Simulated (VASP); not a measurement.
# TlNi₂S₂: crystal structure

TlNi₂S₂, tetragonal, space group I4/mmm (No. 139), with a = 3.795 Å and c = 12.762 Å. This is the relaxed structure, by optB88-vdW in VASP.

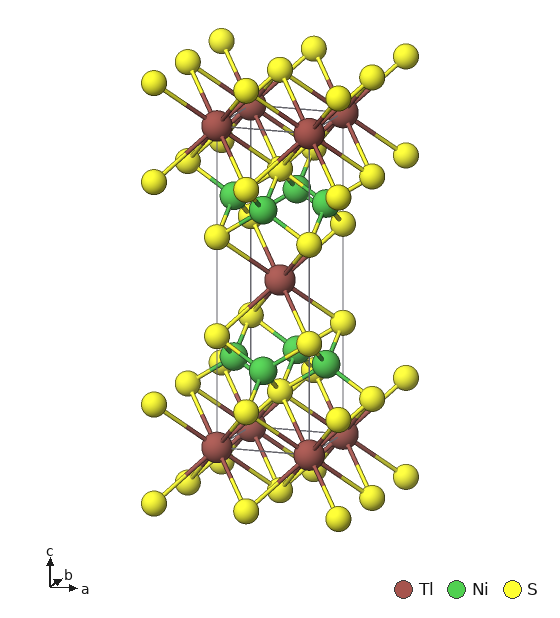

The frame is the conventional cell. Atoms beyond the cell are drawn where they complete the neighbours of those inside.

**How many S atoms surround each Tl, and how are they arranged?** Eight S, at the corners of a cube, 3.33 Å away.

**By how many S atoms is Ni surrounded, and in which shape?** Four S, at the corners of a tetrahedron, 2.26 Å away.

**And seen from S: to which atoms is it bound?** To four Ni and four Tl.

Cost of the run (VASP, cell relaxation, optB88-vdW, spin-polarised, TlNi2S2, 5 atoms, k-mesh 5×5×5, cutoff 520 eV): 26 min of wall time on 8 MPI ranks of Intel Xeon Platinum 8259CL at 2.50GHz (Skylake/Cascade Lake), shared host.
